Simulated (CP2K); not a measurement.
System: LaMg, space group Pm-3m (No. 221).

Structure:
```xyz
2
Lattice="3.9650 0.0000 0.0000 0.0000 3.9650 0.0000 0.0000 0.0000 3.9650" Properties=species:S:1:pos:R:3 pbc="T T T"
La    1.9825    1.9825    1.9825
Mg    0.0000    0.0000    0.0000
```

Computed with CP2K 2026.2: DFT in Gaussian orbitals with a plane-wave density, no spin polarisation; energies at scaled volumes of the given cell, shape and fractions fixed, counted from the fit's minimum, third-order Birch-Murnaghan fit. Level: LDA.

- k mesh: 7×7×7
- occupations: Fermi–Dirac
- smearing width: 0.1 eV
- potentials: GTH PADE with UZH TZVP basis
- density cutoff: 19050 eV
- program settings: ngrids 4, basis sets La TZVP-MOLOPT-SR-GTH-q11, basis sets Mg TZVP-MOLOPT-PBE-GTH-q10, cutoff ry 1400 Ry, rel cutoff ry 60 Ry

Predict the energy and pressure against volume. The volume takes the values 29.30, 29.92, 30.54, 31.17, 31.79, 32.41, 33.04 Å³/atom.

A third-order Birch–Murnaghan fit gives V0 = 29.70 Å³/atom, B0 = 39.2 GPa and B′ = 3.3. The energy is 0.66 meV/atom at volume 29.30 Å³/atom and 39.39 meV/atom at 33.04 Å³/atom; the lowest computed point is at volume 29.92 Å³/atom (0.24 meV/atom). The pressure falls from 0.53 GPa at volume 29.30 Å³/atom to −3.45 GPa at 33.04 Å³/atom, and changes sign near 29.70 Å³/atom.

```csv
volume (Å³/atom),energy (meV/atom),pressure (GPa)
29.30,0.66,0.53
29.92,0.24,-0.30
30.54,2.82,-1.06
31.17,8.32,-1.74
31.79,16.25,-2.36
32.41,26.96,-2.93
33.04,39.39,-3.45
```

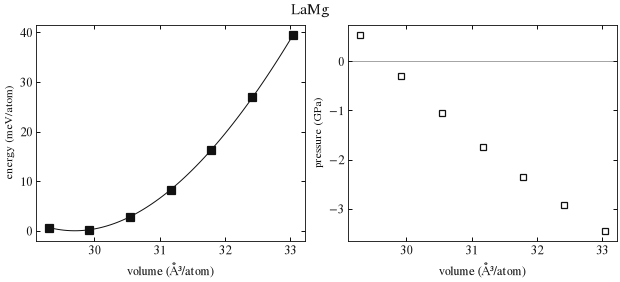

Timing: the LDA equation of state behind this (2 atoms in its input) took 8.2 min of wall time on one thread of Arm Neoverse V2. The host was shared with other jobs, which can slow a run.
